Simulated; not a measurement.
## One crystal, many levels of theory: CsGeBr3 (R3m)

Aim: the gap of CsGeBr3 (R3m) at several levels of theory on one structure, with the time that each takes.

Calculated with an electronic-structure code; density functionals, hybrids and G0W0, plane waves, PAW.

### 1. The structure

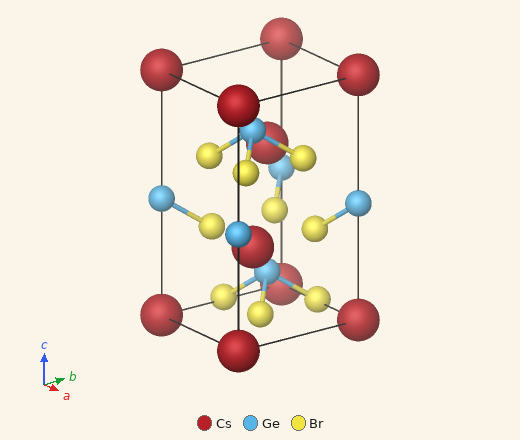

Start, viewed slightly off an axis; caesium red, germanium blue, bromine yellow. This picture shows the conventional cell, with its axes. Bonds to atoms that aren't drawn are left out. Some periodic images of atoms are drawn too.

The cell and positions are those that the Materials Project relaxed with its own functionals (PBE, PBE+U or r2SCAN), kept fixed. At the settings of the band run the largest force is still 0.17 eV/Å. Spin-orbit coupling is left out unless a step names it. The default PAW set here is soft_2. Its files were made with PBE.

### 2. LDA on the 4×4×4 mesh

This step: DFT, LDA, plane waves, PAW.

Contents of input.yaml:

```yaml
crystal:
  lattice:
    - [3.9692828316, 2.2916665113, 3.3349688208]
    - [-3.9692828316, 2.2916665113, 3.3349688208]
    - [0.0, -4.5833330226, 3.3349688208]
  atoms:
    - { symbol: Cs, position: [0.00130404, 0.00130404, 0.00130404] }
    - { symbol: Ge, position: [0.47708291, 0.47708291, 0.47708291] }
    - { symbol: Br, position: [0.02866813, 0.50547246, 0.50547246] }
    - { symbol: Br, position: [0.50547246, 0.50547246, 0.02866813] }
    - { symbol: Br, position: [0.50547246, 0.02866813, 0.50547246] }
kpoints:
  mp_grid: { grid: [4, 4, 4] }
  band_path:
    path:
      - [0.0, 0.0, 0.0]
      - [0.5, 0.5, 0.5]
      - [0.5185381913, 0.4814618087, 0.5]
      - [0.5, -0.4814618087, 0.4814618087]
      - [0.5, 0.0, 0.0]
      - [0.4907309044, -0.4907309044, 0.0]
      - [0.5092690956, 0.0, 0.4907309044]
      - [0.5, 0.0, 0.5]
    npoints: 1
hamiltonian:
  xc: lda
scf:
  occupations: { method: fixed }
  n_extra_bands: 5
output:
  forces: true
  stress: true
  eigenvalues: true
  write_density: true
  write_potential: true
  elf: true
  volumetric_format: npy
```

Launch:

```console
$ dft run input.yaml --threads 3 --pin off --max-ram 64512MiB --backend cuda --events-out ev --progress --plain --runs-dir out --devices 1 --max-vram 24GiB  # rebuilt from the run's record
```

Numbers of over 12 decimals in the logs are rounded to 6 here.

The log of the run:

```text
scf.n_extra_bands = 5 over 22 filled bands (N_el = 44.0): the run solves 27 bands
GPUs: using 1 of 1 available (devices: 1).
Engine: dft, x86_64-unknown-linux-gnu
Pseudopotentials: kind: paw
Pseudopotential: Cs, paw, valence charge 9, recommended cutoff 420 eV (normal), Cs.paw
Pseudopotential: Ge, paw, valence charge 14, recommended cutoff 420 eV (normal), Ge.paw
Pseudopotential: Br, paw, valence charge 7, recommended cutoff 420 eV (normal), Br.paw
Functional definition: SPW92
  exchange = slater_x
  correlation = pw_c
device memory: the entry about to start is reckoned to put 1.5 GiB on a device that reports 74.3 GiB free (of which the cap on the GPU budget leaves the run 24.0 GiB)
GPU FFT provider: cuFFT
GPU libraries: cuBLAS 13.8.2, cuFFT 12.4.0, cuSOLVER 12.3.4
Crystal: 5 atoms, lattice volume = 182.015 Å³
Basis set: ecut = 420 eV, 3569 PW (Γ)
Bands: 27, of which v1, the nominal top of the filled ones, is band 22 counted from 1 (21 counted from 0)
Symmetry: 6 space group operations
Space group: R3m (ITA 160), of the structure as read, at distance tolerance 5.7e-5 Å
k-points: 13 of 64 (time reversal used)
Non-local potential: Cs, projectors of the file, l = 0: 3, l = 1: 2, l = 2: 2, l = 3: 2
Non-local potential: Ge, projectors of the file, l = 0: 2, l = 1: 2, l = 2: 3, l = 3: 1
Non-local potential: Br, projectors of the file, l = 0: 2, l = 1: 2, l = 2: 2
PAW form: soft (Blöchl's): semilocal exchange-correlation on the pseudo side does not see the compensation charge
PAW frozen core: Cs, regenerated for the run's functional, and the local potential with it (the file was generated under x = pbe(κ = 0.804, μ = 0.219515), c = pbe(β = 0.066725))
PAW frozen core: Ge, regenerated for the run's functional, and the local potential with it (the file was generated under x = pbe(κ = 0.804, μ = 0.219515), c = pbe(β = 0.066725))
PAW frozen core: Br, regenerated for the run's functional, and the local potential with it (the file was generated under x = pbe(κ = 0.804, μ = 0.219515), c = pbe(β = 0.066725))
PAW one-centre angular grid: Cs, 194 points (default); XC on 64 Gauss nodes
PAW one-centre angular grid: Ge, 590 points (default); XC on 64 Gauss nodes
PAW one-centre angular grid: Br, 110 points (default); XC on 64 Gauss nodes
Initial density: superposition of atomic densities (neutral atoms: chi_scale 0, normalization atom), corrected by the library's trained network
Initial wavefunctions: pseudopotential atomic-orbital guess
GPU buffer pool allocated for 64000 grid points (all kernels)
GPU transforms: local potential and band sums: pruned to the plane-wave sphere, on 40×40×40
Functional: x = slater, c = lda
SCF iter   1: F=—  HF=-17807.557321 eV  |F-HF|=—  |Δ(HF+E_count)|=         —  Δρ=3.68e-3  dr2=1.45e-2  ethr=1.77e-3  ⟨swp⟩=5.2  Hψ=1447  notcnv=0  defer=33
preconditioner: auto → Resta (q_TF=auto, 2.153 Å⁻¹)  ε∞=3.3  [insulator: Δε(μ)=1.125 eV  Ē_g=10.172 eV  n_scr=26 (ndim 8)  ℏωp=15.6 eV  f_vac=0.040  ε∞_Penn≈3.3]
SCF iter   2: F=—  HF=-17807.553095 eV  |F-HF|=—  |Δ(HF+E_count)|=   4.23e-3  Δρ=2.04e-3  dr2=5.23e-3  ethr=3.29e-5  ⟨swp⟩=2.0  Hψ=689  notcnv=0  defer=37
SCF iter   3: F=—  HF=-17807.552054 eV  |F-HF|=—  |Δ(HF+E_count)|=   1.04e-3  Δρ=3.02e-4  dr2=3.13e-4  ethr=1.19e-5  ⟨swp⟩=3.6  Hψ=576  notcnv=0  defer=36
SCF iter   4: F=—  HF=-17807.551952 eV  |F-HF|=—  |Δ(HF+E_count)|=   1.02e-4  Δρ=1.30e-4  dr2=4.99e-5  ethr=7.12e-7  ⟨swp⟩=2.0  Hψ=604  notcnv=0  defer=36
SCF iter   5: F=—  HF=-17807.551946 eV  |F-HF|=—  |Δ(HF+E_count)|=   5.28e-6  Δρ=7.12e-5  dr2=7.31e-6  ethr=1.13e-7  ⟨swp⟩=2.0  Hψ=637  notcnv=0  defer=29
SCF iter   6: F=—  HF=-17807.551939 eV  |F-HF|=—  |Δ(HF+E_count)|=   7.11e-6  Δρ=1.47e-5  dr2=7.68e-7  ethr=1.66e-8  ⟨swp⟩=2.0  Hψ=618  notcnv=0  defer=31
SCF iter   7: F=-17807.551939 eV  HF=-17807.551939 eV  |F-HF|=4.31e-9  |Δ(HF+E_count)|=   6.60e-8  Δρ=4.00e-6  dr2=5.58e-8  ethr=2.27e-10  ⟨swp⟩=17.2  Hψ=3580  notcnv=0
SCF 1 converged in 7 iterations: F = -17807.551939 eV  dr2 = 5.58e-8
[...]
device memory: the entry about to start is reckoned to put 1.7 GiB on a device that reports 74.2 GiB free (of which the cap on the GPU budget leaves the run 24.0 GiB)
NSCF: frozen V_eff on 8 k-points
SCF converged after 7 iterations
Free energy (F): -17807.551939 eV
Harris-Foulkes:  -17807.551939 eV  (|F-HF|=4.31e-9)
Internal energy: -17807.551939 eV  (E = F + TS)
E sigma→0 (E₀):  -17807.551939 eV
Fermi energy:    3.651433 eV
--- Per-component energies (eV) ---
  E_band       = -336.588681
  E_kinetic    = 651.784370
  E_local      = -4121.329082  (includes V_loc(G=0)·N_el)
  E_nonlocal   = 663.876139
  E_hartree    = 1669.377481
  E_xc         = -1030.405118
  E_vxc        = -504.501870  (∫ρ·V_xc dr)
  E_paw        = -13320.242690  (= ΣΔE_a)
  E_vpaw       = -365.174320  (= ΣTr[D̂ρ^β])
  E_aug_tail   = 0.000259  (compensation charges beyond the density's cutoff)
  E_ewald      = -2323.411715
  E_core_change = 2.798416  (= ΣΔE_core)
  E_smearing   = -0.000000  (= −TS)
  E_closure    = 0.000000  (closes the sum)
  Σ components = -17807.551939   (vs F -17807.551939, Δ=0.00e0)
--- Forces (eV/Å), atoms counted from 1 ---
  atom   1  Cs    -0.00000000     0.00000000    -0.00314547
  atom   2  Ge     0.00000000    -0.00000000     0.00189500
  atom   3  Br     0.02115478     0.01221372     0.00043881
  atom   4  Br    -0.00000000    -0.02442743     0.00043881
  atom   5  Br    -0.02115478     0.01221372     0.00043881
  max |Σ_I F_I| component: 6.60e-5 eV/Å
--- Stress (GPa, compression-positive) ---
       -1.819627      -0.000000      -0.000000
       -0.000000      -1.819627       0.000000
       -0.000000       0.000000      -1.684094
  P = ⅓ Tr σ = -1.7744 GPa (-17.744 kbar)
--- Band table (eV; the first three rows and the last of 13) ---
  k-point 0: bands = [... 18 lower, 1.3770, 1.5098, 1.5098, 1.5595, 6.4005, 7.3775, 7.3775, 7.7062, ... 1 higher]
  k-point 1: bands = [... 18 lower, 1.3085, 1.3115, 1.4363, 1.6542, 7.0623, 7.2433, 7.8113, 7.8782, ... 1 higher]
  k-point 2: bands = [... 18 lower, 1.2379, 1.2417, 1.3672, 2.1013, 5.7708, 7.9755, 8.2310, 8.5192, ... 1 higher]
  k-point 12: bands = [... 18 lower, 1.8746, 1.8746, 1.8916, 3.6514, 4.7746, 4.9848, 4.9848, 7.9704, ... 1 higher]
```

Run time: 3.3 s. Hardware: 1 × NVIDIA H100 80GB HBM3 (shared by 3 runs) with 3 threads of AMD EPYC 7R13 (Zen 3), shared host; peak memory 0.94 GiB; 2.9 s of CPU time.

Numbers from this step:

```yaml
pressure: -1.774 GPa
gap: 1.123 eV
valence_top_at: T
conduction_bottom_at: T
least_direct_gap: 1.123 eV
```

Over mesh and listed points the gap is 1.123 eV, direct, at k = (0.500, 0.500, 0.500).

### 3. PBE on the 4×4×4 mesh

Levels along a band path and on the mesh show where this functional puts the band edges.

This step: DFT, PBE, plane waves, PAW.

input.yaml, the sections that differ from step 2:

```yaml
kpoints:
  mp_grid: { grid: [4, 4, 4] }
  band_path:
    path:
      - [[0.0, 0.0, 0.0], [0.5, 0.5, 0.5], [0.5185381912776, 0.4814618087224, 0.5]]
      - [[0.5000000000017, -0.481461808723, 0.4814618087213], [0.5000000000003, -8.921471206629e-13, 6.37240267667e-13], [0.0, 0.0, 0.0], [0.4907309043624, -0.4907309043624, 9.217444568505e-18]]
      - [[0.5092690956397, -2.832727177203e-13, 0.4907309043606], [0.5000000000009, -2.548597625659e-13, 0.4999999999994], [0.0, 0.0, 0.0]]
    npoints: 10
hamiltonian:
  xc: pbe
scf:
  occupations: { method: fermi_dirac, width: 0.02 }
  n_extra_bands: 5
# crystal, output: as in step 2
```

The log of the run:

```text
[...]
GPUs: using 1 of 1 available (devices: 1).
[...]
GPU FFT provider: cuFFT
GPU libraries: cuBLAS 13.8.2, cuFFT 12.4.0, cuSOLVER 12.3.4
Crystal: 5 atoms, lattice volume = 182.015 Å³
Basis set: ecut = 420 eV, 3569 PW (Γ), exchange–correlation on 80×80×80 points (8 copies of the dense FFT grid, shifted against one another)
Bands: 27, of which v1, the nominal top of the filled ones, is band 22 counted from 1 (21 counted from 0)
Symmetry: 6 space group operations
[...]
k-points: 13 of 64 (time reversal used)
[...]
GPU buffer pool allocated for 64000 grid points (all kernels)
[...]
SCF iter   1: F=—  HF=-18320.940757 eV  |F-HF|=—  |Δ(HF+E_count)|=         —  Δρ=1.07e-3  dr2=2.96e-3  ethr=1.77e-3  ⟨swp⟩=9.1  Hψ=1920  notcnv=0
[...]
--- Forces (eV/Å), atoms counted from 1 ---
  atom   1  Cs    -0.00000000     0.00000000    -0.00254220
  atom   2  Ge     0.00000000    -0.00000000     0.16995860
  atom   3  Br    -0.09123699    -0.05267570    -0.05579937
  atom   4  Br    -0.00000000     0.10535141    -0.05579937
  atom   5  Br     0.09123699    -0.05267570    -0.05579937
  max |Σ_I F_I| component: 1.83e-5 eV/Å
--- Stress (GPa, compression-positive) ---
        0.967873       0.000000       0.000000
        0.000000       0.967873       0.000000
        0.000000       0.000000       0.975134
  P = ⅓ Tr σ = 0.9703 GPa (9.703 kbar)
--- Band table (eV; the first three rows and the last of 13) ---
  k-point 0: bands = [... 18 lower, 1.6646, 1.7952, 1.7952, 1.8502, 7.0819, 7.9391, 7.9391, 8.1683, ... 1 higher]
  k-point 1: bands = [... 18 lower, 1.6043, 1.6057, 1.7252, 1.9649, 7.6248, 7.7559, 8.3704, 8.4190, ... 1 higher]
  k-point 2: bands = [... 18 lower, 1.5365, 1.5388, 1.6598, 2.4388, 6.1924, 8.5539, 8.6794, 8.9903, ... 1 higher]
  k-point 12: bands = [... 18 lower, 2.1484, 2.1484, 2.1643, 4.0210, 5.2329, 5.4342, 5.4342, 8.5895, ... 1 higher]
[key lines of the parts left out:]
SCF converged after 6 iterations
Free energy (F): -18320.941218 eV
Fermi energy:    4.626920 eV
```

The job ended after 11 s (1 × NVIDIA H100 80GB HBM3 (shared by 3 runs) with 3 threads; peak memory 1 GiB).

This step gave:

```yaml
pressure: 0.9703 GPa
filled_bands: 22
gap: 1.212 eV
valence_top_at: T
conduction_bottom_at: T
least_direct_gap: 1.212 eV
```

Over mesh and path the gap is 1.212 eV, direct, at k = (0.500, 0.500, 0.500). PBE against LDA: 1.212 − 1.123 = +0.089 eV, with the same mesh, files and cutoff, and both edges at the same k points.

### 4. PBE+SOC on the 4×4×4 mesh

This run has two-component orbitals with spin-orbit coupling.

This step: DFT, PBE with spin-orbit coupling, plane waves, PAW.

input.yaml, the sections that differ from step 3:

```yaml
kpoints:
  mp_grid: { grid: [4, 4, 4] }
  band_path:
    path:
      - [0.0, 0.0, 0.0]
      - [0.5, 0.5, 0.5]
      - [0.5185381913, 0.4814618087, 0.5]
      - [0.5, -0.4814618087, 0.4814618087]
      - [0.5, 0.0, 0.0]
      - [0.4907309044, -0.4907309044, 0.0]
      - [0.5092690956, 0.0, 0.4907309044]
      - [0.5, 0.0, 0.5]
    npoints: 1
scf:
  occupations: { method: fermi_dirac, width: 0.02 }
  n_extra_bands: 10
magnetization:
  noncollinear: true
  spin_orbit: true
output:
  forces: true
  stress: true
  eigenvalues: true
# crystal, hamiltonian: as in step 3
```

The log of the run:

```text
[...]
GPUs: using 1 of 1 available (devices: 1).
[...]
non-collinear run that drives no moment, with spin-orbit: no starting moment large enough to seed its density (crystal.atoms[].spin), no starting occupations that ask for one, no magnetisation constraint and no magnetic field, so the semilocal B_xc is pinned to zero
[...]
k-point 0: bands = [... 40 lower, 1.9656, 1.9656, 2.0001, 2.0001, 7.0813, 7.0813, 7.9357, 7.9357, ... 6 higher]
  k-point 1: bands = [... 40 lower, 1.7761, 1.8499, 1.9947, 2.1064, 7.6092, 7.6344, 7.7514, 7.7591, ... 6 higher]
  k-point 2: bands = [... 40 lower, 1.7478, 1.7478, 2.4691, 2.4691, 6.1935, 6.1935, 8.5471, 8.5471, ... 6 higher]
  k-point 12: bands = [... 40 lower, 2.2554, 2.2554, 4.0387, 4.0387, 5.2119, 5.2119, 5.4138, 5.4138, ... 6 higher]
[key lines of the parts left out:]
SCF converged after 8 iterations
Magnetization: |M| = 0.0000 μB,  M = (+0.0000, +0.0000, +0.0000) μB
Free energy (F): -18326.371849 eV
Fermi energy:    4.625289 eV
P = ⅓ Tr σ = 0.9779 GPa (9.779 kbar)
```

Run time: 4.5 s. Hardware: 1 × NVIDIA H100 80GB HBM3 (shared by 3 runs) with 3 threads; peak memory 1.1 GiB.

This step gave:

* pressure: 0.9779 GPa
* gap: 1.173 eV
* valence top at: T
* conduction bottom at: T
* least direct gap: 1.173 eV

Over mesh and listed points the gap is 1.173 eV, direct, at k = (0.500, 0.500, 0.500). PBE+SOC against PBE: 1.173 − 1.212 = −0.039 eV, with the same mesh, set of files (read in its fully relativistic form for the spin-orbit run) and cutoff, and both edges at the same k points. The spin-orbit run sees mesh and listed points alone, so its gap is an upper bound: the coupling can move an edge off these points, the more so as this crystal has no centre of inversion, and the change over the zone, its sign included where it is small, is not known.

### 5. r2SCAN on the 4×4×4 mesh

r2SCAN is a meta-GGA: it depends on the kinetic-energy density as well as on the density and its gradient.

This step: DFT, r2SCAN, plane waves, PAW.

Edit input.yaml of step 4 so:

```diff
@@ -25,9 +25,6 @@
 hamiltonian:
-  xc: pbe
+  xc: r2scan
 scf:
-  occupations: { method: fermi_dirac, width: 0.02 }
-  n_extra_bands: 10
-magnetization:
-  noncollinear: true
-  spin_orbit: true
+  occupations: { method: fixed }
+  n_extra_bands: 5
 output:
@@ -36 +33,5 @@
   eigenvalues: true
+  write_density: true
+  write_potential: true
+  elf: true
+  volumetric_format: npy
```

The log of the run:

```text
[...]
GPUs: using 1 of 1 available (devices: 1).
[...]
GPU FFT provider: cuFFT
GPU libraries: cuBLAS 13.8.2, cuFFT 12.4.0, cuSOLVER 12.3.4
Crystal: 5 atoms, lattice volume = 182.015 Å³
Basis set: ecut = 500 eV, 4639 PW (Γ), exchange–correlation on 180×180×180 points (64 copies of the dense FFT grid, shifted against one another)
[...]
k-point 0: bands = [... 18 lower, 1.2579, 1.3914, 1.3914, 1.4637, 7.3574, 8.0566, 8.0566, 8.3229, ... 1 higher]
  k-point 1: bands = [... 18 lower, 1.2017, 1.2024, 1.3215, 1.6090, 7.7230, 8.0192, 8.5100, 8.5483, ... 1 higher]
  k-point 2: bands = [... 18 lower, 1.1308, 1.1377, 1.2558, 2.1375, 6.2344, 8.7417, 8.8726, 9.1191, ... 1 higher]
  k-point 12: bands = [... 18 lower, 1.7522, 1.7522, 1.7678, 3.8131, 5.3011, 5.4877, 5.4877, 8.9250, ... 1 higher]
[key lines of the parts left out:]
SCF converged after 6 iterations
Free energy (F): -18373.592927 eV
Fermi energy:    3.813063 eV
P = ⅓ Tr σ = 0.1233 GPa (1.233 kbar)
```

Elapsed: 5.7 s, on 1 × NVIDIA H100 80GB HBM3 (shared by 3 runs) with 3 threads; peak memory 1.2 GiB.

Numbers from this step:

```
pressure             : 0.1233 GPa
gap                  : 1.488 eV
valence top at       : T
conduction bottom at : T
least direct gap     : 1.488 eV
```

Over mesh and listed points the gap is 1.488 eV, direct, at k = (0.500, 0.500, 0.500). r2SCAN against PBE: 1.488 − 1.212 = +0.276 eV. The runs also differ in plane-wave cutoff (420 eV and 500 eV), so how much of this comes from the functional alone is not known.

### 6. HSE06 on the 4×4×4 mesh

HSE06 mixes in a quarter of exact exchange at short range.

This step: DFT, HSE06, plane waves, PAW.

Edit input.yaml of step 5 so:

```diff
@@ -25,3 +25,3 @@
 hamiltonian:
-  xc: r2scan
+  xc: hse06
 scf:
```

The log of the run:

```text
[...]
P = ⅓ Tr σ = 0.4198 GPa (4.198 kbar)
--- Band table (eV; the first three rows and the last of 13) ---
  k-point 0: bands = [... 18 lower, 0.7824, 0.9581, 0.9581, 1.0309, 7.3940, 8.2450, 8.2450, 8.5435, ... 1 higher]
  k-point 1: bands = [... 18 lower, 0.7265, 0.7556, 0.8796, 1.2289, 8.0080, 8.1146, 8.6961, 8.7479, ... 1 higher]
  k-point 2: bands = [... 18 lower, 0.6622, 0.6728, 0.8066, 1.8504, 6.4910, 8.9326, 9.1386, 9.4122, ... 1 higher]
  k-point 12: bands = [... 18 lower, 1.3125, 1.3125, 1.3243, 3.6594, 5.4783, 5.6745, 5.6745, 8.9298, ... 1 higher]
[key lines of the parts left out:]
Free energy (F): -18332.392479 eV
Fermi energy:    3.659353 eV
```

The job ended after 39 s (1 × NVIDIA H100 80GB HBM3 (shared by 3 runs) with 3 threads; peak memory 3.4 GiB; 70 s of CPU time).

This step gave:

```
gap                     : 1.819 eV
valence top at          : T
conduction bottom at    : T
least direct gap        : 1.819 eV
exact-exchange fraction : 0.25
```

Over mesh and listed points the gap is 1.819 eV, direct, at k = (0.500, 0.500, 0.500). HSE06 against PBE: 1.819 − 1.212 = +0.607 eV, with the same mesh, files and cutoff, and both edges at the same k points. The program's warnings for this run: stress exchange threshold loose; stress scf threshold loose.

### 7. PBE0 on the 4×4×4 mesh

PBE0 mixes in a quarter of exact exchange at all distances.

This step: DFT, PBE0, plane waves, PAW.

Edit input.yaml of step 6 so:

```diff
@@ -25,3 +25,3 @@
 hamiltonian:
-  xc: hse06
+  xc: pbe0
 scf:
```

The log of the run:

```text
[...]
GPUs: using 1 of 1 available (devices: 1).
[...]
GPU FFT provider: cuFFT
GPU libraries: cuBLAS 13.8.2, cuFFT 12.4.0, cuSOLVER 12.3.4
Crystal: 5 atoms, lattice volume = 182.015 Å³
Basis set: ecut = 420 eV, 3569 PW (Γ), exchange–correlation on 80×80×80 points (8 copies of the dense FFT grid, shifted against one another)
[...]
P = ⅓ Tr σ = 0.4005 GPa (4.005 kbar)
--- Band table (eV; the first three rows and the last of 13) ---
  k-point 0: bands = [... 18 lower, 0.3915, 0.5722, 0.5722, 0.6432, 7.7246, 8.5925, 8.5925, 8.9017, ... 1 higher]
  k-point 1: bands = [... 18 lower, 0.3330, 0.3666, 0.4913, 0.8466, 8.3569, 8.4686, 9.0461, 9.1018, ... 1 higher]
  k-point 2: bands = [... 18 lower, 0.2657, 0.2812, 0.4161, 1.4843, 6.8298, 9.2887, 9.5110, 9.7787, ... 1 higher]
  k-point 12: bands = [... 18 lower, 0.9318, 0.9318, 0.9436, 3.3345, 5.7951, 5.9969, 5.9969, 9.2774, ... 1 higher]
[key lines of the parts left out:]
Free energy (F): -18331.126241 eV
Fermi energy:    3.334518 eV
```

Run time: 34 s. Hardware: 1 × NVIDIA H100 80GB HBM3 (shared by 3 runs) with 3 threads; peak memory 3.4 GiB.

This step gave:

| Quantity | Value |
| --- | --- |
| gap | 2.461 eV |
| valence top at | T |
| conduction bottom at | T |
| least direct gap | 2.461 eV |
| exact-exchange fraction | 0.25 |

Over mesh and listed points the gap is 2.461 eV, direct, at k = (0.500, 0.500, 0.500). PBE0 against HSE06: 2.461 − 1.819 = +0.642 eV, with the same mesh, files and cutoff, and both edges at the same k points. The program's warnings for this run: stress exchange threshold loose; stress scf threshold loose.

[end of part 1 of 2]

[Paths, hosts, dates, memory and timing lines, banners, echoed tables and standing remarks are left out of the program output.]

[Logs are printed without paths, hosts, clocks, repeated set-up lines and the standing remarks that a program may print on its own settings, such as how far it seeks lower states.]

[Runs of the session that timed out or met a known fault of the program may be left out.]

[Cells called generated may have been cut or substituted from an entry of the Crystallography Open Database or the Materials Project.]

[Hosts, paths, dates, database ids (printed as entryN), source tags and the programs' standing remarks are cut or masked in the printed files.]

[Where an RPA ε∞ is given, it is that of the G0W0 mesh and is not shown converged in it. Names of k-points follow the symmetry that the program found, which can be lower than the space group named. Band edges on a path are those of the sampled points; other points can move an edge, and change direct to indirect where valleys lie close.]

[Hybrid gaps are those of their k-mesh and are not shown converged in it.]
